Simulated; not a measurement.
# C on the As site in AlAs: how the atoms around it move

C on the As site in AlAs, a crystal with space group F4̄3m: charge state +1, in a supercell of 54 atoms whose total spin moment was set to 2 μB. The atoms were relaxed with r²SCAN.

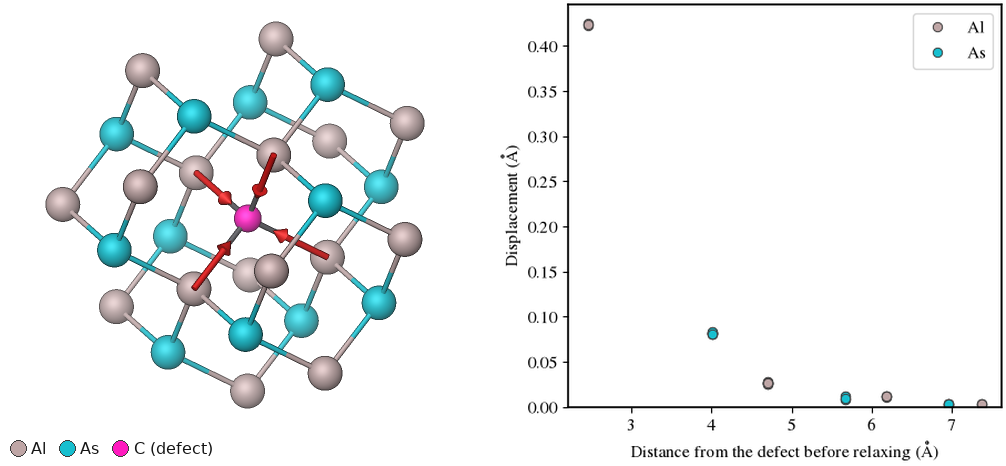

Left: the surroundings of the defect before relaxing, with arrows 4 times as long as the displacements. Right: how far each other atom moves.

The nearest neighbours of the C atom are four Al. Their distance from it shrinks from 2.46 to 2.03 Å on average. The largest displacement of another atom is 0.42 Å; beyond 6.0 Å, half the shortest distance between a defect and its periodic image, no atom moves by more than 0.02 Å.

Run time: 10 min on 8 threads of Arm Neoverse V2, shared host (relaxation of atoms, r2SCAN, spin-polarised, Al27As26C, 54 atoms, charge +1, k-mesh 2×2×2, cutoff 500 eV).
